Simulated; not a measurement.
# AlP: band edges, effective masses and transport

Wanted: the gap, valleys, effective masses and constant-relaxation-time transport of AlP.

Program: an electronic-structure code. Level of theory: DFT LDA, scalar-relativistic, plane waves, norm-conserving pseudopotentials. Results are calculated unless marked as measured.

The database entry behind the starting cell differs from later determinations by our own check (0.1 to 0.3 % short, probably kX units), so it need not match the best structure at ambient conditions.

## (1) Starting point

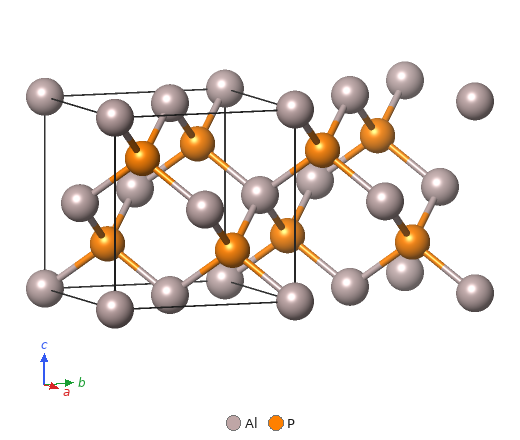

The starting structure, seen slightly off an axis (aluminium light grey, phosphorus orange). 1×2×1 cells are drawn. This picture shows the conventional cell, with its axes. Bonds to atoms that aren't drawn are left out. Some periodic images of atoms are drawn too.

## (2) A first look on a coarse mesh

A coarse mesh with broad smearing shows cheaply whether there is a gap and how far the cell is from rest. The later settings follow from it.

input.yaml reads:

```yaml
crystal:
  lattice:
    - [0.0, 2.7255, 2.7255]
    - [2.7255, 0.0, 2.7255]
    - [2.7255, 2.7255, 0.0]
  atoms:
    - { symbol: Al, position: [0.0, 0.0, 0.0] }
    - { symbol: P, position: [0.75, 0.75, 0.75] }
kpoints:
  mp_grid: { grid: [6, 6, 6] }
hamiltonian:
  xc: lda
  pseudopotentials: { kind: nc }
scf:
  occupations: { method: gaussian, width: 0.05 }
output:
  forces: true
  stress: true
  eigenvalues: true
```

Launch:

```console
$ dft run input.yaml --threads 4 --pin off --max-ram 9216MiB --backend cpu --events-out ev --progress --plain --runs-dir out
```

The program printed:

```text
Engine: dft, aarch64-unknown-linux-gnu
Pseudopotentials: kind: nc
Pseudopotential: Al, nc, valence charge 3, recommended cutoff 598.650497 eV (normal), Al.nc.paw (PseudoDojo's, or run here from an input of PseudoDojo's)
Pseudopotential: P, nc, valence charge 5, recommended cutoff 653.07327 eV (normal), P.nc.paw (PseudoDojo's, or run here from an input of PseudoDojo's)
Functional definition: SPW92
  exchange = slater_x
  correlation = pw_c
Crystal: 2 atoms, lattice volume = 40.492 Å³
Basis set: ecut = 653.07327 eV, 1471 PW (Γ)
Bands: 8, of which v1, the nominal top of the filled ones, is band 4 counted from 1 (3 counted from 0)
Symmetry: 24 space group operations
Space group: F-43m (ITA 216), of the structure as read, at distance tolerance 3.4e-5 Å
k-points: 16 of 216 (time reversal used)
Non-local potential: Al, projectors of the file, l = 0: 2, l = 1: 2, l = 2: 2
Non-local potential: P, projectors of the file, l = 0: 2, l = 1: 2, l = 2: 2
Initial density: superposition of atomic densities (chi_scale 0.1, normalization cell, long waves kept (reshape's long-wave potential 0.00 eV rms))
Initial wavefunctions: pseudopotential atomic-orbital guess
Functional: x = slater, c = lda
SCF iter   1: F=—  HF=-255.085491 eV  |F-HF|=—  |Δ(HF+E_count)|=         —  Δρ=4.57e-2  dr2=1.09e0  ethr=3.10e-3  ⟨swp⟩=6.5  Hψ=1276  notcnv=0
preconditioner: auto → none  [insulator: Δε(μ)=2.142 eV  Ē_g=10.207 eV  σ=0.050 eV  W_gap=1.00  n_scr=8 (ndim 8)  ℏωp=16.5 eV  f_vac=0.000  D(μ)=0.00/eV (n_scr^D=0)  ε∞_Penn≈3.6]
SCF iter   2: F=—  HF=-254.768890 eV  |F-HF|=—  |Δ(HF+E_count)|=   3.17e-1  Δρ=1.84e-2  dr2=9.42e-2  ethr=3.10e-3  ⟨swp⟩=3.2  Hψ=418  notcnv=0
SCF iter   3: F=—  HF=-254.750135 eV  |F-HF|=—  |Δ(HF+E_count)|=   1.88e-2  Δρ=6.11e-3  dr2=1.09e-2  ethr=1.18e-3  ⟨swp⟩=1.0  Hψ=128  notcnv=0
SCF iter   4: F=—  HF=-254.748156 eV  |F-HF|=—  |Δ(HF+E_count)|=   1.98e-3  Δρ=4.92e-4  dr2=8.42e-5  ethr=1.37e-4  ⟨swp⟩=1.6  Hψ=154  notcnv=0
SCF iter   5: F=—  HF=-254.748158 eV  |F-HF|=—  |Δ(HF+E_count)|=   2.43e-6  Δρ=5.77e-5  dr2=1.07e-6  ethr=1.05e-6  ⟨swp⟩=2.4  Hψ=192  notcnv=0
SCF iter   6: F=-254.748158 eV  HF=-254.748158 eV  |F-HF|=3.80e-9  |Δ(HF+E_count)|=   1.31e-7  Δρ=1.44e-5  dr2=3.87e-8  ethr=1.25e-9  ⟨swp⟩=7.5  Hψ=845  notcnv=0
SCF 1 converged in 6 iterations: F = -254.748158 eV  dr2 = 3.87e-8
SCF converged after 6 iterations
Free energy (F): -254.748158 eV
Harris-Foulkes:  -254.748158 eV  (|F-HF|=3.80e-9)
Internal energy: -254.748158 eV  (E = F + TS)
E sigma→0 (E₀):  -254.748158 eV
Fermi energy:    5.610553 eV
--- Per-component energies (eV) ---
  E_band       = 3.317533
  E_kinetic    = 92.639995
  E_local      = -89.153703  (includes V_loc(G=0)·N_el)
  E_nonlocal   = 40.917369
  E_hartree    = 24.874187
  E_xc         = -86.352092
  E_vxc        = -90.835065  (∫ρ·V_xc dr)
  E_ewald      = -237.673915
  E_smearing   = -0.000000  (= −TS)
  E_closure    = -0.000000  (closes the sum)
  Σ components = -254.748158   (vs F -254.748158, Δ=0.00e0)
--- Forces (eV/Å), atoms counted from 1 ---
  atom   1  Al    -0.00000000     0.00000000     0.00000000
  atom   2  P      0.00000000    -0.00000000    -0.00000000
  max |Σ_I F_I| component: 2.04e-16 eV/Å
--- Stress (GPa, compression-positive) ---
       -1.133420       0.000000      -0.000000
        0.000000      -1.133420       0.000000
        0.000000       0.000000      -1.133420
  P = ⅓ Tr σ = -1.1334 GPa (-11.334 kbar)
--- Band table (eV; the first three rows and the last of 16) ---
  k-point 0: bands = ["-6.6522", "4.8902", "4.8902", "4.8902", "8.0198", "9.3694", "9.3694", "9.3694"]
  k-point 1: bands = ["-6.3461", "2.9829", "4.6440", "4.6440", "8.3817", "9.8058", "9.8058", "10.4314"]
  k-point 2: bands = ["-5.5463", "0.4945", "4.2691", "4.2691", "7.8048", "9.8577", "9.8577", "12.6682"]
  k-point 15: bands = ["-4.2350", "-0.2105", "1.9315", "2.1733", "8.0988", "9.0943", "12.4386", "12.7899"]
```

Elapsed: 0.85 s, on 4 threads of Arm Neoverse V2, shared host; peak memory 0.26 GiB; 1.6 s of CPU time.

In the SCF lines HF is the Harris–Foulkes energy and dr2 the Hartree energy of the density residual, in eV; the loop may stop once dr2 is under the threshold and the program's other checks hold. Hψ counts applications of the Hamiltonian.

Numbers from this step:

| Quantity | Value |
| --- | --- |
| free energy | -254.7482 eV |
| pressure | -1.133 GPa |
| energy per atom | -127.3741 eV |
| volume per atom | 20.25 Å³/atom |
| VBM k | 0, 0, 0 |
| CBM k | 0, -0.5, -0.5 |
| gap on the ground-state mesh | 1.441 eV |
| direct gap on the ground-state mesh | 3.130 eV |

The cell starts stretched (-1.1 GPa), and the mesh shows a gap of 1.44 eV.

## (3) Run at the given cell

The cell keeps its given size, so that the results do not carry the functional's error in volume. Symmetry or small forces leave the ions in place.

input.yaml, the sections that differ from step 2:

```yaml
kpoints:
  mp_grid: { grid: [8, 8, 8] }
scf:
  occupations: { method: gaussian, width: 0.02 }
output:
  forces: true
  stress: true
  eigenvalues: true
  populations: true
# crystal, hamiltonian: as in step 2
```

The program printed:

```text
[...]
Crystal: 2 atoms, lattice volume = 40.492 Å³
Basis set: ecut = 653.07327 eV, 1471 PW (Γ)
Bands: 8, of which v1, the nominal top of the filled ones, is band 4 counted from 1 (3 counted from 0)
Symmetry: 24 space group operations
[...]
k-points: 29 of 512 (time reversal used)
[...]
SCF iter   1: F=—  HF=-255.090697 eV  |F-HF|=—  |Δ(HF+E_count)|=         —  Δρ=4.56e-2  dr2=1.08e0  ethr=3.10e-3  ⟨swp⟩=6.5  Hψ=2296  notcnv=0
[...]
SCF iter   6: F=-254.756673 eV  HF=-254.756673 eV  |F-HF|=5.71e-9  |Δ(HF+E_count)|=   3.16e-8  Δρ=1.22e-5  dr2=3.32e-8  ethr=1.25e-9  ⟨swp⟩=7.4  Hψ=1536  notcnv=0
SCF 1 converged in 6 iterations: F = -254.756673 eV  dr2 = 3.32e-8
SCF converged after 6 iterations
Free energy (F): -254.756673 eV
[...]
Internal energy: -254.756673 eV  (E = F + TS)
E sigma→0 (E₀):  -254.756673 eV
Fermi energy:    5.607791 eV
[...]
--- Stress (GPa, compression-positive) ---
       -1.168689       0.000000       0.000000
        0.000000      -1.168689       0.000000
        0.000000       0.000000      -1.168689
  P = ⅓ Tr σ = -1.1687 GPa (-11.687 kbar)
--- Band table (eV; the first three rows and the last of 29) ---
[...]
--- Löwdin populations: 2 sites ---
  site symbol       q [e]
     0     Al      2.6274
     1      P      5.3143
  spilling = 0.007286 (of n_electrons = 8.000000)
```

Run time: 0.77 s. Hardware: 4 threads; peak memory 0.29 GiB.

This step gave:

| Quantity | Value |
| --- | --- |
| free energy | -254.7567 eV |
| pressure | -1.169 GPa |
| energy per atom | -127.3783 eV |
| gap on the ground-state mesh | 1.445 eV |
| direct gap on the ground-state mesh | 3.131 eV |

The value for the gap on the ground-state mesh stays at 1.44 eV, as in step 2 (changed since: k-mesh 8×8×8 and smearing width 0.02 eV).

## (4) Band mesh and path

A mesh of 16×16×16 points at fixed density shows where the extrema lie and feeds the interpolation.

input.yaml, the sections that differ from step 3:

```yaml
kpoints:
  mp_grid: { grid: [8, 8, 8] }
  band_path:
    path:
      - [[0.0, 0.0, 0.0], [-0.5, -0.5, 0.0], [-0.375, -0.375, 0.25]]
      - [[-0.375, 0.0, 0.375], [0.0, 0.0, 0.0], [0.0, 0.0, 0.5], [-0.5, -0.25, 0.25], [-0.5, -0.5, 0.0]]
    npoints: 8
scf:
  occupations: { method: gaussian, width: 0.01 }
  n_extra_bands: 8
output:
  eigenvalues: true
  boltztrap: { nscf_kmesh: [16, 16, 16] }
checkpoint:
  read: start.run
  write: ck
  compress: false
  write_wavefunctions: false
  write_every: 100000
# crystal, hamiltonian: as in step 3
```

The program printed:

```text
[...]
Crystal: 2 atoms, lattice volume = 40.492 Å³
Basis set: ecut = 653.07327 eV, 1471 PW (Γ)
Bands: 12, of which v1, the nominal top of the filled ones, is band 4 counted from 1 (3 counted from 0)
Symmetry: 24 space group operations
[...]
k-points: 29 of 512 (time reversal used)
[...]
Stability of the state it starts from, as read at its close in the unpolarized treatment: not read negative (Ritz values of 1 − χ₀K, real part plus size of imaginary part, from 1.0 to 1.7, by its mixing steps under the symmetry group of the SCF that read it)
[...]
iter 1 solved again at ethr=6.48e-7 eV; its pass at ethr=3.10e-3 eV (dr2=5.19e-5 eV) is discarded
SCF iter   1: F=—  HF=-254.756673 eV  |F-HF|=—  |Δ(HF+E_count)|=         —  Δρ=1.23e-5  dr2=3.37e-8  ethr=6.48e-7  ⟨swp⟩=3.1  Hψ=3921  notcnv=0
eigensolver tolerance schedule: the retry pair's looser diagonalisation over-reported the residual by 1538.19 of it (diagonalisation noise at 0.47 of the residual, at the tolerance the schedule requests for it); recorded, not acted on — ethr = c·dr2/N_el stays at c = 1.0e-1
[...]
SCF iter   2: F=-254.756673 eV  HF=-254.756673 eV  |F-HF|=1.08e-10  |Δ(HF+E_count)|=   1.03e-8  Δρ=5.53e-6  dr2=5.93e-9  ethr=4.21e-10  ⟨swp⟩=4.1  Hψ=1248  notcnv=0
SCF 1 converged in 2 iterations: F = -254.756673 eV  dr2 = 5.93e-9
NSCF: frozen V_eff on 50 k-points
[...]
SCF converged after 2 iterations
Free energy (F): -254.756673 eV
[...]
Internal energy: -254.756673 eV  (E = F + TS)
E sigma→0 (E₀):  -254.756673 eV
Fermi energy:    5.607773 eV
[...]
--- Band table (eV; the first three rows and the last of 29) ---
  k-point 0: bands = [-6.6562, 4.8853, 4.8853, 4.8853, 8.0167, 9.3680, 9.3680, 9.3680, ... 4 higher]
  k-point 1: bands = [-6.4822, 3.6345, 4.7347, 4.7347, 8.4589, 9.6527, 9.6527, 9.8703, ... 4 higher]
  k-point 2: bands = [-5.9918, 1.6647, 4.4370, 4.4370, 8.0796, 9.9593, 9.9593, 11.6843, ... 4 higher]
  k-point 28: bands = [-4.2275, -0.0874, 1.6579, 2.0182, 9.1157, 10.7467, 10.9099, 11.1574, ... 4 higher]
```

Elapsed: 3.4 s, on 4 threads; peak memory 0.29 GiB.

Electronic bands along the path, in eV, zero at the Fermi level of the run; v1 is the highest filled band, c1 the lowest empty one:

| point | v3 | v2 | v1 | c1 | c2 | c3 | c4 |
| --- | --- | --- | --- | --- | --- | --- | --- |
| Γ | -0.72 | -0.72 | -0.72 | 2.41 | 3.76 | 3.76 | 3.76 |
| X | -6.09 | -2.85 | -2.85 | 0.72 | 1.62 | 10.20 | 10.20 |
| U | -5.80 | -4.20 | -2.48 | 1.59 | 4.29 | 7.66 | 7.91 |
| jump to K | -5.80 | -4.20 | -2.48 | 1.59 | 4.29 | 7.66 | 7.91 |
| Γ | -0.72 | -0.72 | -0.72 | 2.41 | 3.76 | 3.76 | 3.76 |
| L | -6.32 | -1.49 | -1.49 | 1.95 | 4.02 | 4.02 | 7.37 |
| W | -5.70 | -3.95 | -3.59 | 3.51 | 5.14 | 5.30 | 5.55 |
| X | -6.09 | -2.85 | -2.85 | 0.72 | 1.62 | 10.20 | 10.20 |

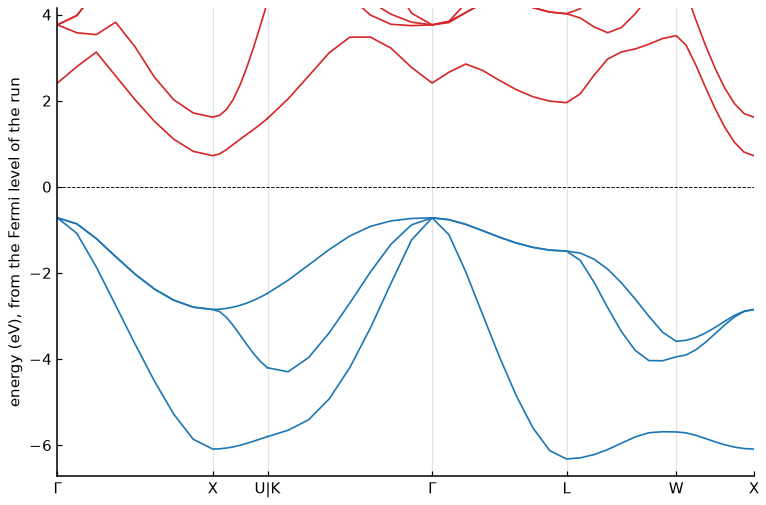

Electronic bands along the path; lines of filled and empty bands in two colours.

On this path the gap is indirect, 1.44 eV, with the valence top at Γ and the conduction bottom at X. The least direct gap is 3.13 eV.

## (5) Effective masses

The curvature is taken from levels at small steps around each extremum, in 13 directions and at two step lengths.

input.yaml, the sections that differ from step 4:

```yaml
kpoints:
  mp_grid: { grid: [8, 8, 8] }
output:
  eigenvalues: true
  eigenstates:
    kpoints:
      - [0.0, -0.5, -0.5]
      - [0.0, -0.496529786, -0.496529786]
      - [0.003470214, -0.5, -0.496529786]
      - [0.003470214, -0.496529786, -0.5]
      - [0.002453812, -0.497546188, -0.495092376]
      - [-0.002453812, -0.497546188, -0.5]
      - [0.002453812, -0.495092376, -0.497546188]
      - [-0.002453812, -0.5, -0.497546188]
      [... 98 more points cut here ...]
# crystal, hamiltonian, scf, checkpoint: as in step 4
```

The program printed:

```text
[...]
Crystal: 2 atoms, lattice volume = 40.492 Å³
Basis set: ecut = 653.07327 eV, 1471 PW (Γ)
Bands: 12, of which v1, the nominal top of the filled ones, is band 4 counted from 1 (3 counted from 0)
Symmetry: 24 space group operations
[...]
k-points: 29 of 512 (time reversal used)
[...]
SCF iter   2: F=-254.756673 eV  HF=-254.756673 eV  |F-HF|=1.08e-10  |Δ(HF+E_count)|=   1.03e-8  Δρ=5.53e-6  dr2=5.93e-9  ethr=4.21e-10  ⟨swp⟩=4.1  Hψ=1248  notcnv=0
SCF 1 converged in 2 iterations: F = -254.756673 eV  dr2 = 5.93e-9
[...]
SCF converged after 2 iterations
Free energy (F): -254.756673 eV
[...]
Internal energy: -254.756673 eV  (E = F + TS)
E sigma→0 (E₀):  -254.756673 eV
Fermi energy:    5.607773 eV
[...]
--- Band table (eV; the first three rows and the last of 29) ---
  k-point 0: bands = [-6.6562, 4.8853, 4.8853, 4.8853, 8.0167, 9.3680, 9.3680, 9.3680, ... 4 higher]
  k-point 1: bands = [-6.4822, 3.6345, 4.7347, 4.7347, 8.4589, 9.6527, 9.6527, 9.8703, ... 4 higher]
  k-point 2: bands = [-5.9918, 1.6647, 4.4370, 4.4370, 8.0796, 9.9593, 9.9593, 11.6843, ... 4 higher]
  k-point 28: bands = [-4.2275, -0.0874, 1.6579, 2.0182, 9.1157, 10.7467, 10.9099, 11.1574, ... 4 higher]
```

It took 2.4 s on 4 threads; peak memory 0.29 GiB; 9.1 s of CPU time.

This step gave:

| Property | Result |
| --- | --- |
| gap | 1.445 eV |
| least direct gap at the extrema | 3.131 eV |

Principal masses from central differences at 0.008 and 0.03 1/Å; none where several bands meet, where no mass tensor could be fitted or where the gap at the point is too small for a parabola. Band extrema:

| band | point | k1 | k2 | k3 | valleys in the zone | degeneracy | E - E_VBM (eV) | direct gap there (eV) | m1 (m_e) | m2 (m_e) | m3 (m_e) | DOS mass of one valley (m_e) | conductivity mass (m_e) | non-parabolicity (1/eV) |
| --- | --- | --- | --- | --- | --- | --- | --- | --- | --- | --- | --- | --- | --- | --- |
| conduction | X | 0 | -0.5 | -0.5 | 3 | 1 | 1.445 | 3.573 | 0.241 | 0.241 | 0.775 | 0.356 | 0.313 | - |
| valence | Γ | 0 | 0 | 0 | 1 | 3 | 0 | 3.131 | - | - | - | - | - | - |

Cartesian directions of the cell. Directional masses, by row:

| band | point | branch from the edge | offset from the edge (eV) | m along 100 (m_e) | m along 010 (m_e) | m along 001 (m_e) | m along 110 (m_e) | m along 101 (m_e) | m along 011 (m_e) | m along 111 (m_e) |
| --- | --- | --- | --- | --- | --- | --- | --- | --- | --- | --- |
| conduction | X | 1 | 0 | 0.783 | 0.241 | 0.241 | 0.367 | 0.367 | 0.242 | 0.313 |
| valence | Γ | 1 | 0 | 0.541 | 0.541 | 0.541 | 6.65 | 6.65 | 6.65 | 1.4 |
| valence | Γ | 2 | 0 | 0.541 | 0.541 | 0.541 | 0.541 | 0.541 | 0.541 | 1.4 |
| valence | Γ | 3 | 0 | 0.194 | 0.194 | 0.194 | 0.146 | 0.146 | 0.146 | 0.135 |

The band alignment (eV, zero at the valence-band maximum):

|  | energy (eV) |
| --- | --- |
| conduction X | 1.45 |
| valence Γ | 0.00 |
| valence Γ | 0.00 |
| valence Γ | 0.00 |

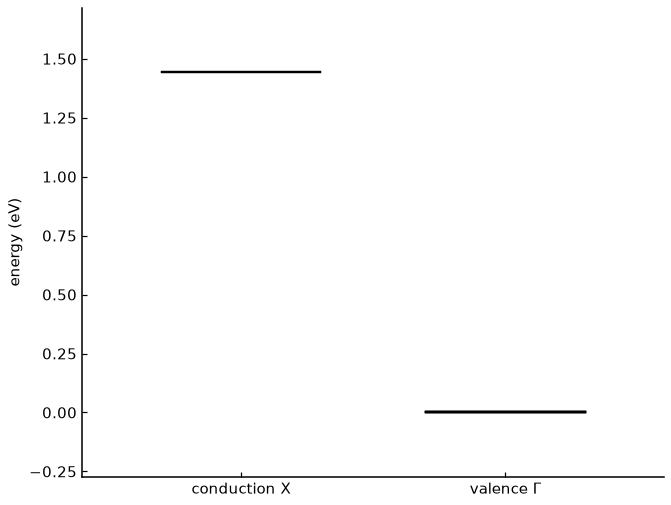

Band alignment.

The refined gap is 1.445 eV, within a few meV of the value on the ground-state mesh. The valence top is threefold here, which spin–orbit coupling would split.

(Part 1 of 2 ends here.)

[Launcher and loader lines and one remark on files are left out of these logs.]

[Logs are printed without paths, hosts, clocks, repeated set-up lines and the standing remarks that a program may print on its own settings, such as how far it seeks lower states.]

[Hosts, paths, dates, database ids (printed as entryN), source tags and the programs' standing remarks are cut or masked in the printed files.]
